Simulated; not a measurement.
**VCl2O (model structure): what the settings do to the optical spectrum**

Settings are changed, step by step, from a base run on VCl2O (model structure). The structure is a model built here, which may or may not match a known phase.

Calculated with an electronic-structure code; DFT, PBE, plane-wave PAW, default files, scalar-relativistic, independent-particle optical response without local fields.

## 1. Starting point

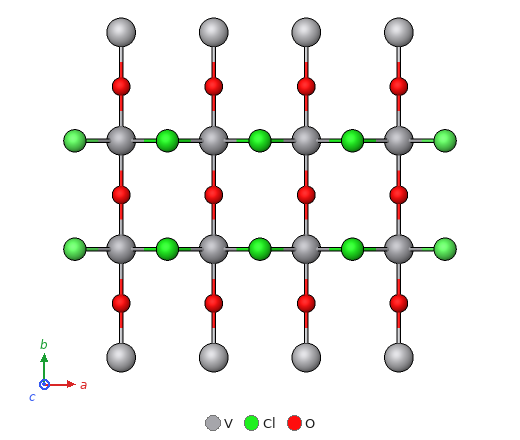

The starting structure, seen from above (vanadium grey, chlorine green, oxygen red). 3×2×1 cells are drawn. Some periodic images of atoms are drawn too.

The cell holds 4 atoms: 1 V, 2 Cl and 1 O. Its edges and angles: a = 3.858 Å, b = 4.517 Å, c = 30.038 Å, α = 90.0°, β = 90.0°, γ = 90.0°. All F replaced by Cl in a single layer of VOF2. Vacuum lies along c. The height across the vacuum is the one that the program set for its solve, not the one typed.

## 2. Relaxation

Spectra hang on bond lengths, so the cell is first brought to its minimum.

This step: DFT, PBE, plane-wave PAW, default files, scalar-relativistic, relaxation.

Input file input.yaml:

```yaml
crystal:
  lattice:
    - [3.85763813, 0.0, 0.0]
    - [0.0, 4.51696627, 0.0]
    - [0.0, 0.0, 18.50886017]
  atoms:
    - { symbol: V, position: [0.0, 0.5, 0.5], spin: 2.0 }
    - { symbol: Cl, position: [0.49996547, 0.5, 0.41573972] }
    - { symbol: Cl, position: [0.50003453, 0.5, 0.58426028] }
    - { symbol: O, position: [0.0, 0.0, 0.5] }
  periodic: [true, true, false]
magnetization:
  spin_polarized: true
kpoints:
  mp_grid: { grid: [7, 6, 1] }
scf:
  occupations: { method: fermi_dirac, width: 0.05 }
hamiltonian:
  xc: pbe
  pseudopotentials: { kind: paw }
output:
  forces: true
  stress: true
relax:
  f_tol: 0.02
  max_steps: 50
  cell: {}
```

Command:

```console
dft run input.yaml --threads 4 --pin off --max-ram 8192MiB --backend cpu --events-out ev --progress --plain --runs-dir out
```

Numbers of over 12 decimals in the logs are rounded to 6 here.

What it wrote:

```text
[...]
cell:  # Å, volume = 377.0818 Å³
    - [3.485731, 0, 0]
    - [0, 3.601365, 0]
    - [0, 0, 30.038247]
  atoms:
    - { symbol: V, position: [0, 0.5, 0.308088] }
    - { symbol: Cl, position: [0.500000, 0.5, 0.253044] }
    - { symbol: Cl, position: [0.500000, 0.5, 0.363133] }
    - { symbol: O, position: [0, 0, 0.308088] }
[key lines of the parts left out:]
SCF converged after 8 iterations
Magnetization: 1.0000 μB (17.0000 up, 16.0000 down)
Free energy (F): -5642.772552 eV
Fermi energy:    -6.357228 eV
P = ½ c Tr σ = -0.0014 N/m
```

The job ended after 55 s (4 threads of Intel Xeon Platinum 8488C (Sapphire Rapids), shared host; peak memory 1.1 GiB; 3.4 min of CPU time).

With the open boundary the program solves in a cell lengthened to 30.0 Å along the normal; volumes below are of that cell.

The steps of the relaxation:

| step | energy less that of the first step (eV) | largest force component (eV/Å) | volume (Å³) |
| --- | --- | --- | --- |
| 1 | 0.0000 | 0.3557 | 523.41 |
| 2 | -0.8629 | 0.0596 | 488.35 |
| 3 | -1.7040 | 0.0046 | 455.04 |
| 4 | -2.3955 | 0.1193 | 425.95 |
| 5 | -2.7799 | 0.0597 | 396.48 |
| 6 | -2.8210 | 0.0089 | 380.57 |
| 7 | -2.8232 | 0.0150 | 378.34 |
| 8* | -2.8165 | 0.0156 | 378.34 |
| 9 | -2.8169 | 0.0247 | 377.12 |
| 10 | -2.8170 | 0.0001 | 377.08 |
| 11* | -2.8167 | 0.0001 | 377.08 |

Relaxation steps marked * repeat the geometry before them on a plane-wave basis chosen anew for their cell, so energy and pressure can jump there.

The run keeps the 4 symmetry operations that it works with, so distortions that break them were not tested.

| cell as run | before | after | change |
| --- | --- | --- | --- |
| a (Å) | 3.858 | 3.486 | -9.6 % |
| b (Å) | 4.517 | 3.601 | -20.3 % |

The atoms that moved most (Å, along periodic axes as changes of fractional coordinates times the final cell, across vacuum about the mean position):

| atom | dx | dy | dz | length |
| --- | --- | --- | --- | --- |
| Cl3 | 0.000 | 0.000 | 0.094 | 0.094 |
| Cl2 | 0.000 | 0.000 | -0.094 | 0.094 |

Final coordinates:

```xyz
4
Lattice="3.4857 0.0000 0.0000 0.0000 3.6014 0.0000 0.0000 0.0000 30.0382" Properties=species:S:1:pos:R:3
V     0.0000    1.8007    9.2544
Cl    1.7429    1.8007    7.6010
Cl    1.7429    1.8007   10.9079
O     0.0000    0.0000    9.2544
```

The relaxation ends with a largest force component of 1.0e-4 eV/Å.

## 3. Spectrum

With the density converged, the vertical transitions are summed over the zone.

This step: DFT, PBE, plane-wave PAW, default files, scalar-relativistic, independent-particle optical response without local fields.

input.yaml, the sections that differ from step 2:

```yaml
crystal:
  lattice:
    - [3.4857309791, 0.0, 0.0]
    - [0.0, 3.601364572, 0.0]
    - [0.0, 0.0, 18.31]
  atoms:
    - { symbol: V, position: [0.0, 0.5, 0.5], spin: 2.0 }
    - { symbol: Cl, position: [0.4999999947, 0.5, 0.4096972822] }
    - { symbol: Cl, position: [0.5000000053, 0.5, 0.5903027178] }
    - { symbol: O, position: [0.0, 0.0, 0.5] }
kpoints:
  mp_grid: { grid: [10, 10, 1] }
output:
  optics:
    e_range: [0, 20]
    de: 0.05
    sigma: 0.15
    drude_damping: 0.1
    nscf_kmesh: { grid: [18, 18, 1] }
    bands: { spectra_wanted_up_to: 20 }
# magnetization, scf, hamiltonian: as in step 2
# relax: removed
```

What it wrote:

```text
[...]
Crystal: 4 atoms, lattice volume = 229.853 Å³
Basis set: ecut = 420 eV, 4483 PW (Γ)
Bands: 22, of which v1, the nominal top of the filled ones, is band 17 counted from 1 (16 counted from 0)
[...]
k-points: 36 of 100
[...]
SCF 1 converged in 14 iterations: F = -5642.767128 eV  dr2 = 2.07e-12
[...]
SCF converged after 14 iterations
Magnetization: 1.0000 μB (17.0000 up, 16.0000 down)
[...]
Free energy (F): -5642.767128 eV
[...]
Fermi energy:    -2.669800 eV
[...]
(head of the table of spectra)
# intraband_term = drude
# n_periodic_directions = 2
# eps1_interband_at_0(xx yy zz xy xz yz) = 2.838361 4.779807 2.389075 0.000000 -0.000000 0.000000
# eps1_interband_at_0_completed(xx yy zz) = 2.852206 4.790566 2.403257
# k_sum = mesh_cells
# eps2_relative_error = 0.0019
# drude_weight_relative_error = 0.0085
# eps1_interband_at_0_relative_error = 0.0037
# f_sum_interband_n_eff(xx yy zz) = 21.186239 21.870535 21.177872
# f_sum_interband_n_eff_momentum_only(xx yy zz) = 23.621006 23.644423 23.577671
# fermi_ev = -2.677188
# fermi_mp_grid = 18 18 1
# fermi_mp_shift = 0 0 0
# occupation_method = fermi_dirac
# smearing_width_ev = 5e-2
# drude_damping_ev = 1e-1
# drude_plasma_energy_squared_ev2(xx yy zz xy xz yz) = 0.369050 1.344588 0.000000 0.000000 0.000000 0.000000
# drude_plasma_energy_ev(xx yy zz) = 0.607495 1.159564 0.000000
# f_sum_intraband_n_eff(xx yy zz) = 0.061521 0.224142 0.000000
# f_sum_n_eff(xx yy zz) = 21.247759 22.094677 21.177872 of n_electrons = 33.000000
```

Run time: 1.8 min. Hardware: 4 threads; peak memory 3.7 GiB; 5.6 min of CPU time.

Read-outs, printed or worked out from the files:

```
magnetization                                       : 1.0000 μB
absolute magnetization                              : 1.311 μB
site moments                                        : 0.7803, -0.009113, -0.009113, -0.09571 μB
strongest absorbance peak                           : 4.615 eV
peak absorbance                                     : 14.70 %
bands summed                                        : 93
spectra valid up to                                 : 27.34 eV
program's estimate of the k-sum error in Im epsilon : 0.19 %
electrons in the f-sum                              : 21.25
```

The absorbance of the free sheet has structure finer than the step of the table below, so its rows give means over 1 eV, whole bins alone (the curve runs from 0.3 to 20 eV). Peaks (eV: height): E ∥ x 4.6: 14.7, 6.3: 6.43, 9.4: 5.24, 11.2: 11.6, 12.6: 13.7, 16.2: 11.2, 19.4: 5.00; E ∥ y 2.0: 11.3, 6.3: 7.02, 12.1: 16.3, 13.3: 14.5, 15.3: 14.1.

Table of absorbance of the free sheet by photon energy; means over each step:

| photon energy (eV) | E ∥ x (%) | E ∥ y (%) |
| --- | --- | --- |
| 1 | 0.207 | 0.427 |
| 2 | 1.63 | 8.00 |
| 3 | 3.07 | 7.20 |
| 4 | 6.76 | 3.51 |
| 5 | 8.78 | 3.66 |
| 6 | 5.53 | 6.25 |
| 7 | 5.32 | 3.30 |
| 8 | 3.34 | 2.27 |
| 9 | 3.21 | 2.06 |
| 10 | 4.51 | 3.76 |
| 11 | 9.75 | 6.55 |
| 12 | 10.3 | 14.5 |
| 13 | 12.6 | 13.2 |
| 14 | 12.3 | 12.5 |
| 15 | 8.75 | 11.4 |
| 16 | 8.89 | 12.8 |
| 17 | 4.80 | 8.19 |
| 18 | 2.87 | 4.93 |
| 19 | 3.51 | 4.11 |

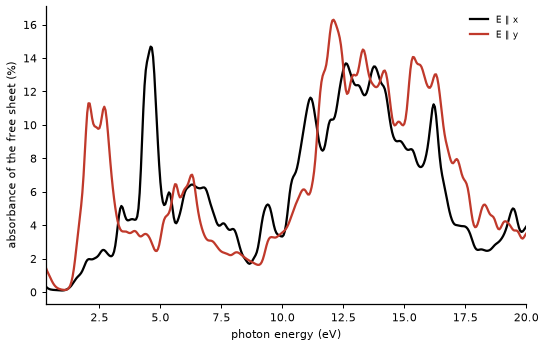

Absorbance of the free sheet against photon energy.

## 4. Functional PBEsol

The cell stays as it is, so only the potential changes with the functional.

This step: DFT, PBEsol, plane-wave PAW, default files, scalar-relativistic, independent-particle optical response without local fields.

input.yaml, as its differences from that of step 3:

```diff
@@ -17,3 +17,3 @@
 hamiltonian:
-  xc: pbe
+  xc: pbesol
   pseudopotentials: { kind: paw }
```

What it wrote:

```text
[...]
Crystal: 4 atoms, lattice volume = 229.853 Å³
Basis set: ecut = 420 eV, 4483 PW (Γ)
Bands: 22, of which v1, the nominal top of the filled ones, is band 17 counted from 1 (16 counted from 0)
[...]
k-points: 36 of 100
[...]
SCF 1 converged in 14 iterations: F = -5571.589401 eV  dr2 = 1.26e-13
[...]
SCF converged after 14 iterations
Magnetization: 1.0000 μB (17.0000 up, 16.0000 down)
[...]
Free energy (F): -5571.589401 eV
[...]
Fermi energy:    -2.602167 eV
[...]
(head of the table of spectra)
# intraband_term = drude
# n_periodic_directions = 2
[...]
# eps1_interband_at_0_completed(xx yy zz) = 2.922421 5.232895 2.441603
# k_sum = mesh_cells
# eps2_relative_error = 0.0018
# drude_weight_relative_error = 0.0080
# eps1_interband_at_0_relative_error = 0.0054
# f_sum_interband_n_eff(xx yy zz) = 21.245539 21.810731 21.267657
# f_sum_interband_n_eff_momentum_only(xx yy zz) = 23.701947 23.662606 23.695515
# fermi_ev = -2.610385
# fermi_mp_grid = 18 18 1
# fermi_mp_shift = 0 0 0
# occupation_method = fermi_dirac
# smearing_width_ev = 5e-2
# drude_damping_ev = 1e-1
[...]
# drude_plasma_energy_ev(xx yy zz) = 0.720093 1.406647 0.000000
# f_sum_intraband_n_eff(xx yy zz) = 0.086439 0.329841 0.000000
# f_sum_n_eff(xx yy zz) = 21.331979 22.140572 21.267657 of n_electrons = 33.000000
```

Elapsed: 1.8 min, on 4 threads; peak memory 3.7 GiB.

Numbers from this step:

- absolute magnetization: 1.318 μB
- site moments: 0.7780, -0.01098, -0.01098, -0.09727 μB
- strongest absorbance peak: 13.74 eV
- peak absorbance: 13.52 %
- bands summed: 94
- spectra valid up to: 27.50 eV
- program's estimate of the k-sum error in Im epsilon: 0.18 %
- electrons in the f-sum: 21.33

The absorbance of the free sheet, E ∥ x has structure finer than the step of the table below, so its rows give means over 1 eV, whole bins alone (the curve runs from 0.3 to 20 eV). Peaks (eV: height): base run 4.6: 14.7, 6.3: 6.43, 9.4: 5.24, 11.2: 11.6, 12.6: 13.7, 16.2: 11.2, 19.4: 5.00; functional PBEsol 4.7: 13.0, 6.5: 6.39, 11.0: 11.2, 12.6: 13.5, 13.8: 13.5, 16.1: 11.0, 19.4: 4.93.

The runs together, line E ∥ x. Absorbance of the free sheet, E ∥ x against photon energy; means over each step:

| photon energy (eV) | base run (%) | functional PBEsol (%) |
| --- | --- | --- |
| 1 | 0.207 | 0.182 |
| 2 | 1.63 | 1.68 |
| 3 | 3.07 | 3.36 |
| 4 | 6.76 | 7.10 |
| 5 | 8.78 | 8.54 |
| 6 | 5.53 | 5.49 |
| 7 | 5.32 | 5.38 |
| 8 | 3.34 | 3.57 |
| 9 | 3.21 | 3.69 |
| 10 | 4.51 | 4.81 |
| 11 | 9.75 | 9.79 |
| 12 | 10.3 | 10.7 |
| 13 | 12.6 | 12.5 |
| 14 | 12.3 | 11.9 |
| 15 | 8.75 | 8.65 |
| 16 | 8.89 | 8.71 |
| 17 | 4.80 | 4.49 |
| 18 | 2.87 | 2.83 |
| 19 | 3.51 | 3.68 |

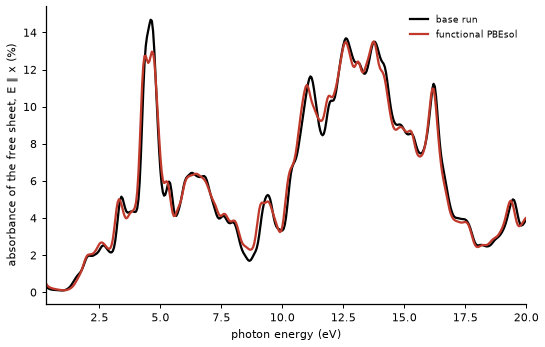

Absorbance of the free sheet, E ∥ x, plotted against photon energy.

The strongest peak, at 4.62 eV before, now lies at 13.7 eV (another peak of like height takes the lead), at about the same cost.

## 5. What came out

```yaml
strongest_absorbance_peak: 4.62 eV
peak_absorbance: 14.7 %
```

In the base run the highest peak of the absorbance, the carriers’ rise at the lowest energies apart, is 14.7 % of normally incident light, at 4.62 eV (E ∥ x, up to 20 eV). The carriers' damping of 0.1 eV is typed, not computed; it shapes the response at the lowest energies. The magnetic state comes from one start and need not be the lowest. In the base run the cell is 18.3 Å high, and the in-plane polarisability is (ε − 1) times that height over 4π; a run in another cell uses its own height. Bands touch or overlap by little at this level, so the carriers are few and their weight hangs on smearing, mesh and functional. The Fermi-Dirac width of 0.05 eV acts as an electron temperature of 580 K in the carriers' term. Besides steps told in other documents, this task had 1 run with a known fault of program or setting; those not told in a step above aren't shown.

[Logs are printed without paths, hosts, clocks, repeated set-up lines and the standing remarks that a program may print on its own settings, such as how far it seeks lower states.]

[Hosts, paths, dates, database ids (printed as entryN), source tags and the programs' standing remarks are cut or masked in the printed files.]
